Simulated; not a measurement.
**H2O (triplet): one geometry, many settings at distance H1–H2 along a hydrogen transfer = 0.745 Å**

What do other methods and options give for H2O (triplet) at this geometry, and how long do they take?

The runs use an electronic-structure code, Gaussian basis; the settings change from run to run.

4 further runs of the same task are left out: 4 that didn't finish.

## Step 1: The geometry

The geometry derives from fragments relaxed apart (PBE0/def2-TZVP) and kept rigid, so it is no stationary point. A hydrogen atom is moved between rigid fragments.

3 atoms, charge 0, spin multiplicity 3.

Atoms are counted from 1 here; the program's logs count them from 0.

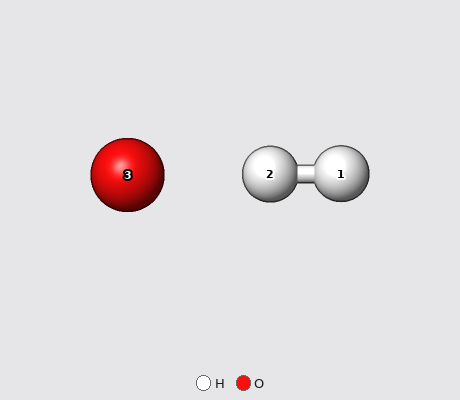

The structure; hydrogen white, oxygen red; atoms are numbered from 1 in the order of the file.

## Step 2: CASSCF(8,6)/cc-pVDZ

File in.yaml:

```yaml
crystal:
  periodic: [false, false, false]
  atoms:
    - {symbol: H, position_ang: [0.000000, 0.000000, -0.998000]}
    - {symbol: H, position_ang: [0.000000, 0.000000, -0.253000]}
    - {symbol: O, position_ang: [0.000000, 0.000000, 1.251000]}
basis:
  gaussian: {orbitals: cc-pVDZ}
magnetization: {spin_polarized: false, initial_magnetization: 2}
correlation: {active_space: {window: {electrons: 8, orbitals: 6}}}
output: {forces: true}
```

Started as:

```bash
> dft run in.yaml --threads 1 --pin off --events-out ev --progress --plain --max-ram 2393MiB
```

What it wrote:

```text
Functional definition: HF
  name "HF"
  cite "Fock, Z. Phys. 61, 126 (1930) doi:10.1007/BF01340294"
  parent pbe
  exchange = exact_x
  correlation = 0
213 factors; integrals over basis functions are off by at most 1.2e-3 eV
mean field evaluation 1: about -2063.7346 eV, gradient 9.2e0 eV
mean field evaluation 2: about -2063.7347 eV, gradient 9.2e0 eV
mean field evaluation 4: about -2065.0244 eV, gradient 1.6e0 eV
mean field evaluation 8: about -2065.0411 eV, gradient 5.8e-4 eV
mean field evaluation 16: about -2065.0411 eV, gradient 2.8e-5 eV
mean field evaluation 32: about -2064.7592 eV, gradient 4.0e-1 eV
mean field -2065.04113630 eV, -75.8888620239 hartree, gradient 6.0e-7 eV, S^2 2.000000; 9 other end points of the search recorded, 0 dependent functions left out
reference -2065.04113630 eV, -75.8888620239 hartree; 6, 4 occupied and 18, 20 virtual orbitals, 213 factors
state -2065.60123677 eV, -75.9094453363 hartree
the calculation of the forces begins
Total energy: -2065.60123677 eV, -75.9094453363 hartree
Atom 0 at     0.000000     0.000000    -0.998000 Å, force     0.000000    -0.000000    -1.420929 eV/Å
Atom 1 at     0.000000     0.000000    -0.253000 Å, force     0.000000    -0.000000    -0.535133 eV/Å
Atom 2 at     0.000000     0.000000     1.251000 Å, force    -0.000000     0.000000     1.956061 eV/Å
Dipole moment:    -0.000000     0.000000    -0.001202 e Å
```

Run time: 0.27 s. Hardware: 1 thread of Arm Neoverse V1, shared host.

From the report: 225 determinants; active occupations 2.00, 2.00, 1.98, 1.00, 1.00, 0.02.

## Step 3: CISD/def2-SVP

in.yaml: that of step 2 with these lines changed.

```diff
@@ -7,5 +7,5 @@
 basis:
-  gaussian: {orbitals: cc-pVDZ}
+  gaussian: {orbitals: def2-SVP}
 magnetization: {spin_polarized: false, initial_magnetization: 2}
-correlation: {active_space: {window: {electrons: 8, orbitals: 6}}}
-output: {forces: true}
+correlation: {active_space: {ras: {orbitals: [3, 2, 18], electrons: 8, max_holes: 2, max_particles: 2}, fixed_orbitals: true}}
+accuracy: high
```

The command is unchanged.

What it wrote:

```text
Functional definition: HF
  name "HF"
  cite "Fock, Z. Phys. 61, 126 (1930) doi:10.1007/BF01340294"
  parent pbe
  exchange = exact_x
  correlation = 0
382 factors; integrals over basis functions are off by at most 3.3e-9 eV
mean field evaluation 1: about -2061.7492 eV, gradient 9.2e0 eV
mean field evaluation 2: about -2061.7492 eV, gradient 9.2e0 eV
mean field evaluation 4: about -2063.0527 eV, gradient 1.6e0 eV
mean field evaluation 8: about -2063.0734 eV, gradient 7.2e-4 eV
mean field evaluation 16: about -2063.0733 eV, gradient 7.5e-2 eV
mean field evaluation 32: about -2062.7892 eV, gradient 4.0e-1 eV
mean field -2063.07337678 eV, -75.8165481951 hartree, gradient 2.1e-8 eV, S^2 2.000000; 9 other end points of the search recorded, 0 dependent functions left out
reference -2063.07337678 eV, -75.8165481951 hartree; 6, 4 occupied and 18, 20 virtual orbitals, 382 factors
state -2067.41408833 eV, -75.9760664027 hartree
Total energy: -2067.41408833 eV, -75.9760664027 hartree
```

Run time: 0.72 s. Hardware: 1 thread of Arm Neoverse V1, shared host.

From the report: 7,214 determinants.

## Step 4: CCSD(T) on UHF/aug-cc-pVDZ

File in.yaml:

```yaml
crystal:
  periodic: [false, false, false]
  atoms:
    - {symbol: H, position_ang: [0.000000, 0.000000, -0.998000]}
    - {symbol: H, position_ang: [0.000000, 0.000000, -0.253000]}
    - {symbol: O, position_ang: [0.000000, 0.000000, 1.251000]}
basis:
  gaussian: {orbitals: aug-cc-pVDZ, fitting: {mean_field: def2-universal-jkfit}}
magnetization: {spin_polarized: true, initial_magnetization: 2}
hamiltonian: {pseudopotentials: {relativity: none}}
correlation: {method: ccsd_t, electrons: valence}
scf: {lower_state_search: full}
output: {forces: true}
```

The command is unchanged.

What it wrote (excerpt; [...] marks lines left out):

```text
Functional definition: HF
  name "HF"
  cite "Fock, Z. Phys. 61, 126 (1930) doi:10.1007/BF01340294"
  parent pbe
[...]
113 factors; integrals over basis functions are off by at most 2.8e-1 eV
[...]
mean field -2065.35125582 eV, -75.9002587059 hartree, gradient 1.1e-6 eV, S^2 2.016949; 10 other end points of the search recorded, 0 dependent functions left out
determinant -2065.35125582 eV, -75.9002587059 hartree, with singles and doubles -2070.00894419 eV, -76.0714255966 hartree
determinant -2064.95932171 eV, -75.8858553931 hartree, with singles and doubles -2069.48875820 eV, -76.0523091140 hartree
determinant -2065.35125582 eV, -75.9002587059 hartree, with singles and doubles -2070.03936259 eV, -76.0725434522 hartree
determinant -2064.95932171 eV, -75.8858553931 hartree, with singles and doubles -2069.50617216 eV, -76.0529490652 hartree
1 core orbitals not correlated: weight in the atoms' cores, before any rotation towards them, 1.000 or more for the frozen orbitals, at most 0.000 for the correlated occupied ones
reference -2065.35125582 eV, -75.9002587059 hartree; 5, 3 occupied and 35, 37 virtual orbitals, 113 factors
second order -3.96870849 eV of doubles, -0.00000000 eV of singles
cycle   1  -4.68810671 eV  change    6.3e-8 eV  update   2.8e-6
[...]
cycle   5  -4.68810612 eV  change   -2.6e-8 eV  update   9.9e-8
perturbative correction -0.07509453 eV, -0.0027596730 hartree
[...]
Total energy: -2070.11445647 eV, -76.0753031013 hartree
Atom 0 at     0.000000     0.000000    -0.998000 Å, force     0.000000    -0.000000    -1.410889 eV/Å
Atom 1 at     0.000000     0.000000    -0.253000 Å, force    -0.000000     0.000000     0.225707 eV/Å
Atom 2 at     0.000000     0.000000     1.251000 Å, force     0.000000    -0.000000     1.185182 eV/Å
Dipole moment:     0.000000    -0.000000    -0.060133 e Å
```

Wall time 2.2 s (1 thread of Arm Neoverse V1, shared host).

From the report: ⟨S²⟩ of the determinant 2.017 (pure triplet: 2.00); correlation -4.7632 eV; T1 0.019; largest double amplitude 0.04.

## Step 5: CCSD on ROHF/def2-mTZVP

File in.yaml:

```yaml
crystal:
  periodic: [false, false, false]
  atoms:
    - {symbol: H, position_ang: [0.000000, 0.000000, -0.998000]}
    - {symbol: H, position_ang: [0.000000, 0.000000, -0.253000]}
    - {symbol: O, position_ang: [0.000000, 0.000000, 1.251000]}
basis:
  gaussian: {orbitals: def2-mTZVP}
magnetization: {spin_polarized: false, initial_magnetization: 2}
correlation: {method: ccsd, electrons: all, diis_vectors: 1}
scf: {lower_state_search: off}
```

The command is unchanged.

What it wrote (excerpt; [...] marks lines left out):

```text
Functional definition: HF
  name "HF"
  cite "Fock, Z. Phys. 61, 126 (1930) doi:10.1007/BF01340294"
  parent pbe
[...]
284 factors; integrals over basis functions are off by at most 1.1e-3 eV
[...]
mean field -2065.61133650 eV, -75.9098164946 hartree, gradient 1.2e-6 eV, S^2 2.000000; 0 other end points of the search recorded, 0 dependent functions left out
reference -2065.61133650 eV, -75.9098164946 hartree; 6, 4 occupied and 24, 26 virtual orbitals, 284 factors
second order -4.20804074 eV of doubles, -0.12402345 eV of singles
cycle   1  -4.80126336 eV  change   -4.7e-1 eV  update   5.2e-2
[...]
cycle  14  -5.02608126 eV  change   -4.1e-6 eV  update   2.2e-6
Total energy: -2070.63741775 eV, -76.0945215740 hartree
Checks for a lower state left out: stability, starts, cluster_reference, orbital_swaps, neighbouring_geometries, increment
```

It took 0.33 s on 1 thread of Arm Neoverse V1, shared host.

From the report: correlation -5.0261 eV; T1 0.026; largest double amplitude 0.05.

## Step 6: CCSDT(Q) on UHF/6-31G*

File in.yaml:

```yaml
crystal:
  periodic: [false, false, false]
  atoms:
    - {symbol: H, position_ang: [0.000000, 0.000000, -0.998000]}
    - {symbol: H, position_ang: [0.000000, 0.000000, -0.253000]}
    - {symbol: O, position_ang: [0.000000, 0.000000, 1.251000]}
basis:
  gaussian: {orbitals: "6-31G*"}
magnetization: {spin_polarized: true, initial_magnetization: 2}
correlation: {method: ccsdt_q, electrons: valence}
scf: {omitted_lower_state_checks: [cluster_reference]}
```

Same command.

What it wrote (excerpt; [...] marks lines left out):

```text
Functional definition: HF
  name "HF"
  cite "Fock, Z. Phys. 61, 126 (1930) doi:10.1007/BF01340294"
  parent pbe
[...]
280 factors; integrals over basis functions are off by at most 8.9e-8 eV
[...]
mean field -2064.94413334 eV, -75.8852972308 hartree, gradient 1.1e-6 eV, S^2 2.013557; 9 other end points of the search recorded, 0 dependent functions left out
1 core orbitals not correlated: weight in the atoms' cores, before any rotation towards them, 1.000 or more for the frozen orbitals, at most 0.000 for the correlated occupied ones
reference -2064.94413334 eV, -75.8852972308 hartree; 5, 3 occupied and 13, 15 virtual orbitals, 280 factors
second order -3.22607813 eV of doubles, -0.00000000 eV of singles
cycle   1  -3.67351526 eV  change   -4.5e-1 eV  update   4.5e-2
[...]
cycle  15  -3.90237813 eV  change    3.2e-7 eV  update   1.7e-7
perturbative correction -0.00244382 eV, -0.0000898089 hartree
Total energy: -2068.84895529 eV, -76.0287967908 hartree
Checks for a lower state left out: cluster_reference
```

Wall time 2.4 s (1 thread of Arm Neoverse V1, shared host).

From the report: ⟨S²⟩ of the determinant 2.014 (pure triplet: 2.00); correlation -3.9048 eV; T1 0.015; largest double amplitude 0.06.

## Step 7: CCSD on UHF/aug-cc-pVDZ

File in.yaml:

```yaml
crystal:
  periodic: [false, false, false]
  atoms:
    - {symbol: H, position_ang: [0.000000, 0.000000, -0.998000]}
    - {symbol: H, position_ang: [0.000000, 0.000000, -0.253000]}
    - {symbol: O, position_ang: [0.000000, 0.000000, 1.251000]}
basis:
  gaussian: {orbitals: aug-cc-pVDZ}
magnetization: {spin_polarized: true, initial_magnetization: 2}
correlation: {method: ccsd, electrons: outside_noble_gas}
output: {forces: true}
```

The command is unchanged.

What it wrote (excerpt; [...] marks lines left out):

```text
Functional definition: HF
  name "HF"
  cite "Fock, Z. Phys. 61, 126 (1930) doi:10.1007/BF01340294"
  parent pbe
[...]
385 factors; integrals over basis functions are off by at most 1.1e-3 eV
[...]
mean field -2065.35176167 eV, -75.9002772958 hartree, gradient 2.8e-6 eV, S^2 2.016949; 6 other end points of the search recorded, 0 dependent functions left out
determinant -2065.35176167 eV, -75.9002772958 hartree, with singles and doubles -2070.01385953 eV, -76.0716062320 hartree
determinant -2064.95979831 eV, -75.8858729080 hartree, with singles and doubles -2069.49382664 eV, -76.0524953757 hartree
determinant -2065.35176167 eV, -75.9002772958 hartree, with singles and doubles -2070.04176403 eV, -76.0726317033 hartree
determinant -2064.95979831 eV, -75.8858729080 hartree, with singles and doubles -2069.50881234 eV, -76.0530460901 hartree
1 core orbitals not correlated: weight in the atoms' cores, before any rotation towards them, 1.000 or more for the frozen orbitals, at most 0.000 for the correlated occupied ones
reference -2065.35176167 eV, -75.9002772958 hartree; 5, 3 occupied and 35, 37 virtual orbitals, 385 factors
second order -3.97415889 eV of doubles, -0.00000000 eV of singles
cycle   1  -4.69000239 eV  change   -3.1e-8 eV  update   3.2e-6
[...]
cycle   5  -4.69000170 eV  change    3.1e-9 eV  update   1.3e-7
[...]
Total energy: -2070.04176337 eV, -76.0726316791 hartree
Atom 0 at     0.000000     0.000000    -0.998000 Å, force     0.000000    -0.000000    -1.363720 eV/Å
Atom 1 at     0.000000     0.000000    -0.253000 Å, force    -0.000000     0.000000     0.108932 eV/Å
Atom 2 at     0.000000     0.000000     1.251000 Å, force     0.000000    -0.000000     1.254788 eV/Å
Dipole moment:    -0.000000    -0.000000    -0.056033 e Å
```

It took 2.4 s on 1 thread of Arm Neoverse V1, shared host.

From the report: ⟨S²⟩ of the determinant 2.017 (pure triplet: 2.00); correlation -4.6900 eV; T1 0.019; largest double amplitude 0.04.

## Step 8: CCSDT(Q)/6-31G*

File in.yaml:

```yaml
crystal:
  periodic: [false, false, false]
  atoms:
    - {symbol: H, position_ang: [0.000000, 0.000000, -0.998000]}
    - {symbol: H, position_ang: [0.000000, 0.000000, -0.253000]}
    - {symbol: O, position_ang: [0.000000, 0.000000, 1.251000]}
basis:
  gaussian: {orbitals: "6-31G*", point_charges: [{charge: 1.00, position_ang: [4.756, -0.962, 0.164]}]}
magnetization: {spin_polarized: false, initial_magnetization: 2}
hamiltonian: {xc: {name: PBE0}}
correlation: {method: ccsdt_q, electrons: all}
output: {forces: true}
```

Same command.

What it wrote (excerpt; [...] marks lines left out):

```text
Functional definition: PBE0
  name "PBE0"
  cite "Adamo & Barone, J. Chem. Phys. 110, 6158 (1999) doi:10.1063/1.478522"
  cite "Perdew, Burke & Ernzerhof, Phys. Rev. Lett. 77, 3865 (1996) doi:10.1103/PhysRevLett.77.3865"
  parent pbe
[...]
280 factors; integrals over basis functions are off by at most 8.9e-8 eV
[...]
mean field -2071.81653072 eV, -76.1378531762 hartree, gradient 5.1e-6 eV, S^2 2.000000; 4 other end points of the search recorded, 0 dependent functions left out
[...]
reference -2064.54932027 eV, -75.8707881182 hartree; 6, 4 occupied and 13, 15 virtual orbitals, 280 factors
second order -3.54465643 eV of doubles, -0.27624160 eV of singles
cycle   1  -4.17229618 eV  change   -3.5e-1 eV  update   4.2e-2
[...]
cycle  22  -4.37832942 eV  change    1.7e-8 eV  update   1.9e-8
perturbative correction -0.00287547 eV, -0.0001056714 hartree
[...]
Total energy: -2068.93052516 eV, -76.0317944281 hartree
Atom 0 at     0.000000     0.000000    -0.998000 Å, force    -0.020068     0.004059    -0.817199 eV/Å
Atom 1 at     0.000000     0.000000    -0.253000 Å, force     0.003776    -0.000764    -0.732916 eV/Å
Atom 2 at     0.000000     0.000000     1.251000 Å, force     0.033586    -0.006793     1.537866 eV/Å
Dipole moment:    -0.012190     0.002466    -0.052216 e Å
```

Run time: 48 s. Hardware: 1 thread of Arm Neoverse V1, shared host.

From the report: correlation -4.3812 eV; T1 0.019; largest double amplitude 0.06. The orbitals are Kohn-Sham ones, so correlation energy and T1 don't compare with those on Hartree-Fock orbitals.

## Step 9: CCSDTQ on ROHF/6-31G

File in.yaml:

```yaml
crystal:
  periodic: [false, false, false]
  atoms:
    - {symbol: H, position_ang: [0.000000, 0.000000, -0.998000]}
    - {symbol: H, position_ang: [0.000000, 0.000000, -0.253000]}
    - {symbol: O, position_ang: [0.000000, 0.000000, 1.251000]}
basis:
  gaussian: {orbitals: 6-31G}
magnetization: {spin_polarized: false, initial_magnetization: 2}
correlation: {method: ccsdtq, electrons: outside_noble_gas}
accuracy: high
output: {forces: true}
```

Launched as before.

What it wrote (excerpt; [...] marks lines left out):

```text
Functional definition: HF
  name "HF"
  cite "Fock, Z. Phys. 61, 126 (1930) doi:10.1007/BF01340294"
  parent pbe
[...]
220 factors; integrals over basis functions are off by at most 5.5e-9 eV
[...]
mean field -2064.72465391 eV, -75.8772315104 hartree, gradient 2.0e-8 eV, S^2 2.000000; 8 other end points of the search recorded, 0 dependent functions left out
[...]
determinant -2064.72465391 eV, -75.8772315104 hartree, with singles and doubles -2067.17736632 eV, -75.9673670290 hartree
determinant -2064.38970188 eV, -75.8649222505 hartree, with singles and doubles -2066.67166348 eV, -75.9487827924 hartree
determinant -2064.72465391 eV, -75.8772315104 hartree, with singles and doubles -2067.17759523 eV, -75.9673754414 hartree
determinant -2064.38970188 eV, -75.8649222505 hartree, with singles and doubles -2066.67188722 eV, -75.9487910148 hartree
1 core orbitals not correlated: weight in the atoms' cores, before any rotation towards them, 1.000 or more for the frozen orbitals, at most 0.000 for the correlated occupied ones
reference -2064.72465391 eV, -75.8772315104 hartree; 5, 3 occupied and 7, 9 virtual orbitals, 220 factors
second order -1.92375580 eV of doubles, -0.05396611 eV of singles
cycle   1  -2.28698875 eV  change   -3.1e-1 eV  update   4.4e-2
[...]
cycle  23  -2.47436827 eV  change  -4.7e-10 eV  update  7.8e-10
[...]
Total energy: -2067.19902218 eV, -75.9681628673 hartree
Atom 0 at     0.000000     0.000000    -0.998000 Å, force    -0.000000    -0.000000    -0.767671 eV/Å
Atom 1 at     0.000000     0.000000    -0.253000 Å, force    -0.000000     0.000000    -1.006480 eV/Å
Atom 2 at     0.000000     0.000000     1.251000 Å, force     0.000000     0.000000     1.774151 eV/Å
Dipole moment:    -0.000000     0.000000    -0.051157 e Å
```

Wall time 74 s (1 thread of Arm Neoverse V1, shared host); peak memory 0.67 GiB.

From the report: correlation -2.4744 eV; T1 0.023; largest double amplitude 0.06.

## Step 10: The runs in one table

Where basis and cores are those of an earlier FCI/6-31G run (-2067.1990 eV), and the state is the same kind, the miss against it is given.

| level | correlated | functions | energy (eV) | from FCI (meV) | time |
| --- | --- | --- | --- | --- | --- |
| CASSCF(8,6)/cc-pVDZ |  | 24 | -2065.6012 |  | 0.27 s |
| CISD/def2-SVP | valence | 24 | -2067.4141 |  | 0.72 s |
| CCSD(T) on UHF/aug-cc-pVDZ | valence | 41 | -2070.1145 |  | 2.2 s |
| CCSD on ROHF/def2-mTZVP | all | 30 | -2070.6374 |  | 0.33 s |
| CCSDT(Q) on UHF/6-31G* | valence | 19 | -2068.8490 |  | 2.4 s |
| CCSD on UHF/aug-cc-pVDZ | outside noble gas | 41 | -2070.0418 |  | 2.4 s |
| CCSDT(Q)/6-31G* (beside a point charge, on PBE0 orbitals) | all | 19 | -2068.9305 |  | 48 s |
| CCSDTQ on ROHF/6-31G | outside noble gas | 13 | -2067.1990 | 0.0 | 74 s |

## Step 11: Results

```
quantity                        value
    runs                            8
quickest  CASSCF(8,6)/cc-pVDZ, 0.27 s
 slowest   CCSDTQ on ROHF/6-31G, 74 s
```

In words: Total energies in different bases, with other cores or another treatment of relativity can't be set against each other. CCSDTQ on ROHF/6-31G took 274 times as long as CASSCF(8,6)/cc-pVDZ; the jobs differ in more than the method.
